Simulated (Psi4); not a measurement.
**C2H8Si (SMILES C[SiH2]C): PBE0/def2-SVP**

Aim: the energy change on altering one bond length of C2H8Si at PBE0/def2-SVP, from 2 runs. 

The results are computed with Psi4 1.11.

1 further run of the same task is left out (set aside as unsound or not needed).

**The experiment to reproduce.**

From NIST CCCBDB, for the gas: dipole moment 0.75 D.

The results are compared with them further down.

## (1) The molecule

The species is C2H8Si (11 atoms), meant as a singlet with charge 0. SMILES: `C[SiH2]C`. Geometry: relaxed at PBE0-D4/def2-TZVP.

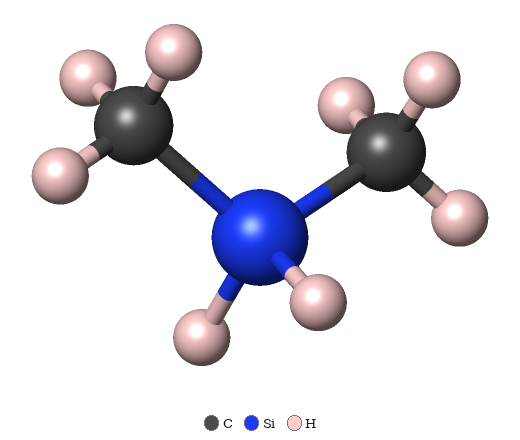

The structure, seen from a chosen angle (carbon dark grey, silicon blue, hydrogen pink).

## (2) Energy and gradient at PBE0/def2-SVP

c2h8si.json

```json
{
 "schema_name": "qcschema_input",
 "schema_version": 1,
 "molecule": {
  "schema_name": "qcschema_molecule",
  "schema_version": 2,
  "symbols": ["C", "Si", "C", "H", "H", "H", "H", "H", "H", "H", "H"],
  "geometry": [-1.98459038, 1.82774311, -1.24948691, -0.58430332, -1.2343691, -0.16554001, 2.5447052, -0.74133956, 1.40916877, -3.80930992, 1.52482001, -2.16581511, -0.74020572, 2.76769288, -2.60366465, -2.27693101, 3.1084105, 0.34411913, -0.26437268, -2.9559096, -2.37368499, -2.352898, -2.49311568, 1.63140056, 3.88943431, 0.1421074, 0.11413946, 3.34972853, -2.53601246, 2.03599093, 2.35233108, 0.48225811, 3.06192324],
  "molecular_charge": 0,
  "molecular_multiplicity": 1,
  "fix_symmetry": "c1",
  "fix_com": true,
  "fix_orientation": true
 },
 "driver": "gradient",
 "model": {
  "method": "pbe0",
  "basis": "def2-SVP"
 },
 "keywords": {
  "puream": true,
  "e_convergence": 1e-09,
  "d_convergence": 1e-08,
  "scf_type": "pk",
  "dft_radial_points": 99,
  "dft_spherical_points": 590,
  "scf_properties": ["MULLIKEN_CHARGES", "MAYER_INDICES", "LOWDIN_CHARGES"]
 }
}
```

The run is started by

```sh
psi4 --qcschema c2h8si.json -n 1 --memory 1600MB
```

stdout (excerpt; [...] marks lines left out):

```text
[...]
  Running in c1 symmetry.
[...]
  Nuclear repulsion =  114.158504277764436
[...]
  Multiplicity = 1
[...]
  Nalpha       = 17
  Nbeta        = 17
[...]
    Number of basis functions: 86
[...]
   @RKS iter   1:  -369.82118217216959   -2.59124e-01   9.18319e-03 DIIS/ADIIS
[...]
   @RKS iter  10:  -370.15427608549044   -3.06954e-12   7.82131e-09 DIIS
[...]
    Orbital Energies [Eh]
    ---------------------
    Doubly Occupied:
       1A    -66.221256     2A    -10.216238     3A    -10.216205
       4A     -5.314749     5A     -3.651968     6A     -3.651717
       7A     -3.651411     8A     -0.723449     9A     -0.696519
      10A     -0.507836    11A     -0.429356    12A     -0.425687
      13A     -0.407411    14A     -0.407042    15A     -0.327379
      16A     -0.326594    17A     -0.324116
[...]
  @RKS Final Energy:  -370.15427608549044
   => Energetics <=
    Nuclear Repulsion Energy =            114.1585042777644361
    One-Electron Energy =                -735.0582138807540105
    Two-Electron Energy =                 276.8797915091620894
    DFT Exchange-Correlation Energy =     -26.1343579916629452
    Empirical Dispersion Energy =           0.0000000000000000
    VV10 Nonlocal Energy =                  0.0000000000000000
    Total Energy =                       -370.1542760854904373
[...]
 Multipole Moments:
 ------------------------------------------------------------------------------------
     Multipole            Electronic (a.u.)      Nuclear  (a.u.)        Total (a.u.)
 ------------------------------------------------------------------------------------
 L = 1.  Multiply by 2.5417464519 to convert [e a0] to [Debye]
 Dipole X            :          4.8095686           -4.6717810            0.1377876
 Dipole Y            :         11.0062854          -10.7224949            0.2837905
 Dipole Z            :          1.3541452           -1.3150604            0.0390848
 Magnitude           :                                                    0.3178837
[...]
  Mulliken Charges: (a.u.)
   Center  Symbol    Alpha    Beta     Spin     Total
       1     C     3.17472  3.17472  0.00000 -0.34945
       2    SI     6.78579  6.78579  0.00000  0.42842
       3     C     3.17477  3.17477  0.00000 -0.34954
       4     H     0.46150  0.46150  0.00000  0.07700
       5     H     0.46388  0.46388  0.00000  0.07225
       6     H     0.46388  0.46388  0.00000  0.07223
       7     H     0.54311  0.54311  0.00000 -0.08621
       8     H     0.54311  0.54311  0.00000 -0.08621
       9     H     0.46388  0.46388  0.00000  0.07224
      10     H     0.46149  0.46149  0.00000  0.07702
      11     H     0.46388  0.46388  0.00000  0.07225
[...]
  -Total Gradient:
     Atom            X                  Y                   Z
    ------   -----------------  -----------------  -----------------
       1       -0.000992061197     0.002103809238    -0.000704083300
       2        0.000274123418     0.000651398422     0.000084516641
       3        0.002127217013     0.000356603595     0.001076097766
       4        0.005087178237     0.000748772083     0.002562099182
       5       -0.003322475797    -0.002616876223     0.003718745276
       6        0.000866461056    -0.003577232587    -0.004335039666
       7       -0.000268992916     0.001785916078     0.002194227796
       8        0.001803866313     0.001339131349    -0.001772592693
       9       -0.003732290234    -0.002378111249     0.003471970410
      10       -0.002286425071     0.004886773779    -0.001758133184
      11        0.000441231508    -0.003304628204    -0.004538425060
[...]
```

It took 16 s on 1 thread of Intel Xeon 6975P-C (Granite Rapids), shared host; peak memory 0.98 GiB.

## (3) The distorted shape at the same level

c2h8si.xyz

```xyz
11
C2H8Si
C     -0.926435     0.425019    -1.335867
Si    -0.185435    -1.195381    -0.762267
C      1.470365    -0.934481     0.071033
H     -1.892035     0.264719    -1.820767
H     -0.267935     0.922419    -2.052467
H     -1.204900     1.644900     0.182100
H     -0.016135    -2.106381    -1.930767
H     -1.121335    -1.861481     0.188633
H      2.181965    -0.466981    -0.614267
H      1.896365    -1.884181     0.402733
H      1.368565    -0.286981     0.945633
```

run.py

```python
import numpy as np
from ase.calculators.psi4 import Psi4
from ase.io import read

mol = read('c2h8si.xyz')
calc = Psi4(atoms=mol, method='pbe0', basis='def2-SVP', memory='1600MB', num_threads=1, charge=0, multiplicity=1, label='psi4-calc')
calc.psi4.set_options({'puream': True, 'e_convergence': 1e-09, 'd_convergence': 1e-08, 'scf_type': 'pk', 'dft_radial_points': 99, 'dft_spherical_points': 590})
mol.calc = calc

forces = mol.get_forces()
print(f'energy: {mol.get_potential_energy():.6f} eV')
print('forces / eV A^-1')
print(np.round(forces, 5))
```

The run is started by

```sh
python run.py
```

psi4-calc.dat (excerpt; [...] marks lines left out):

```text
[...]
  Running in c1 symmetry.
[...]
  Nuclear repulsion =  111.857844306920299
[...]
  Multiplicity = 1
[...]
  Nalpha       = 17
  Nbeta        = 17
[...]
    Number of basis functions: 86
[...]
   @RKS iter   1:  -369.57695536095906   -2.40785e-01   9.80502e-03 DIIS/ADIIS
[...]
   @RKS iter  11:  -370.02689677100614   -1.76215e-12   4.59251e-09 DIIS
[...]
    Orbital Energies [Eh]
    ---------------------
    Doubly Occupied:
       1A    -66.229532     2A    -10.272436     3A    -10.218093
       4A     -5.322860     5A     -3.660007     6A     -3.659911
       7A     -3.659532     8A     -0.720452     9A     -0.688135
      10A     -0.511571    11A     -0.436080    12A     -0.422289
      13A     -0.413989    14A     -0.357477    15A     -0.334625
      16A     -0.329471    17A     -0.293506
[...]
  @RKS Final Energy:  -370.02689677100614
   => Energetics <=
    Nuclear Repulsion Energy =            111.8578443069202990
    One-Electron Energy =                -730.2317359233879870
    Two-Electron Energy =                 274.3489444272786955
    DFT Exchange-Correlation Energy =     -26.0019495818171045
    Empirical Dispersion Energy =           0.0000000000000000
    VV10 Nonlocal Energy =                  0.0000000000000000
    Total Energy =                       -370.0268967710061361
[...]
  -Total Gradient:
     Atom            X                  Y                   Z
    ------   -----------------  -----------------  -----------------
       1        0.004663666064    -0.024941143032    -0.039921067363
       2       -0.000160957088    -0.004357079778    -0.014755441755
       3        0.002001644896     0.001016808528     0.002030441947
       4        0.009722541097    -0.007456404473    -0.005423720491
       5       -0.002784840567    -0.012424054860    -0.003636621930
       6       -0.010802743293     0.047096170315     0.059430302552
       7        0.000593765815     0.000044577777     0.004669865954
       8        0.001671880373     0.001685815244    -0.000386647279
       9       -0.003868022776    -0.002390559402     0.003398428763
      10       -0.002356086376     0.005073049399    -0.001480927221
      11        0.001320922495    -0.003342749848    -0.003927130138
[...]
```

Standard output:

```text
energy: -10068.944727 eV
forces / eV A^-1
[[-2.39820e-01  1.28253e+00  2.05282e+00]
 [ 8.28000e-03  2.24050e-01  7.58760e-01]
 [-1.02930e-01 -5.22900e-02 -1.04410e-01]
 [-4.99950e-01  3.83420e-01  2.78900e-01]
 [ 1.43200e-01  6.38870e-01  1.87000e-01]
 [ 5.55500e-01 -2.42178e+00 -3.05603e+00]
 [-3.05300e-02 -2.29000e-03 -2.40130e-01]
 [-8.59700e-02 -8.66900e-02  1.98800e-02]
 [ 1.98900e-01  1.22930e-01 -1.74750e-01]
 [ 1.21150e-01 -2.60870e-01  7.61500e-02]
 [-6.79200e-02  1.71890e-01  2.01940e-01]]
```

Run time: 17 s. Hardware: 1 thread of Intel Xeon 6975P-C (Granite Rapids), shared host; peak memory 0.98 GiB.

## (4) Results

Level: PBE0/def2-SVP.

```
                                                         quantity          value
                                        first shape: total energy  -370.15428 Eh
                                       first shape: dipole moment         0.81 D
                                         first shape: HOMO energy       -8.82 eV
                                         first shape: LUMO energy        1.63 eV
                                       first shape: HOMO–LUMO gap       10.45 eV
                            first shape: largest force on an atom     0.295 eV/Å
                                    distorted shape: total energy  -370.02690 Eh
                                   distorted shape: dipole moment         0.74 D
                                     distorted shape: HOMO energy       -7.99 eV
                                     distorted shape: LUMO energy       -1.89 eV
                                   distorted shape: HOMO–LUMO gap        6.09 eV
                        distorted shape: largest force on an atom     3.939 eV/Å
energy change with the C1–H6 bond stretched from 1.093 to 1.967 Å       3.466 eV
```

In words: With the C1–H6 bond stretched from 1.093 to 1.967 Å the energy rises by 3.47 eV (334 kJ/mol). The first shape isn't relaxed at this level, so the change isn't measured from a minimum. A restricted reference can't describe the breaking bond well at this length. The largest force (first shape) is 0.30 eV/Å: the shape isn't a stationary point for this species at this level. The measured dipole moment is 0.75 D (NIST CCCBDB); the computed value is 0.06 D (8 %) too high.
